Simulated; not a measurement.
# Sn: valence photoemission at four photon energies

Sn (space group I4₁/amd, No. 141), with a = 5.839 Å and c = 3.188 Å. An RPBE calculation by the program (a plane-wave cutoff of 420 eV and 14 × 14 × 14 k-points); the density of states was taken on 24 × 24 × 24 k-points. Each shell's density of states is weighted with its atomic cross section and its angular factor (linearly polarised light, analyser at 30°) and broadened (Gaussian of 0.6 eV, Lorentzian of 0.1 eV growing by 0.03 eV per eV of depth).

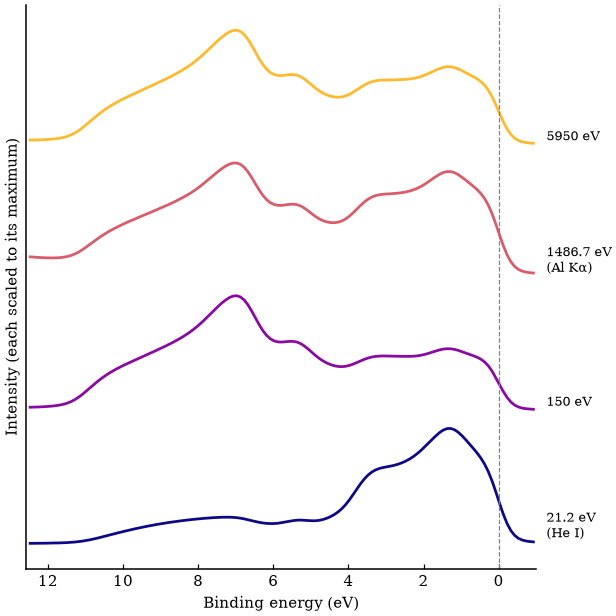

Shares of the plotted intensity:

| photon energy | Sn 5p (%) | Sn 5s (%) | Sn 4d (%) |
| --- | --- | --- | --- |
| 21.2 eV (He I) | 100 | 0 | 0 |
| 150 eV | 26 | 73 | 2 |
| 1486.7 eV (Al Kα) | 40 | 47 | 13 |
| 5950 eV | 33 | 64 | 3 |

The strongest peak in the plot lies at 1.3 eV for 21.2 eV photons and at 7.0 eV for 150 eV photons. Sn 5s gives 0 % of the plotted intensity at 21.2 eV and 64 % at 5950 eV. Another strong line lies outside the plot: Sn 4d at 21.5 eV (with 150, 1486.7 and 5950 eV photons). Measured levels of such inner shells lie deeper. Spin–orbit coupling, left out here, splits the Sn 4d line. With the lifetime broadening chosen here, its tail reaches into the plot and counts in the shares.

Kohn–Sham levels stand in for ionisation energies here, which is an approximation. The run has no spin–orbit coupling, which matters for Sn.

Cost of the run (SCF, bands and DOS, RPBE, Sn, 2 atoms, k-mesh 14×14×14, cutoff 420 eV, dense mesh 24×24×24): 9.3 s of wall time on 2 threads of AMD EPYC 9R45 (Zen 5), shared host.
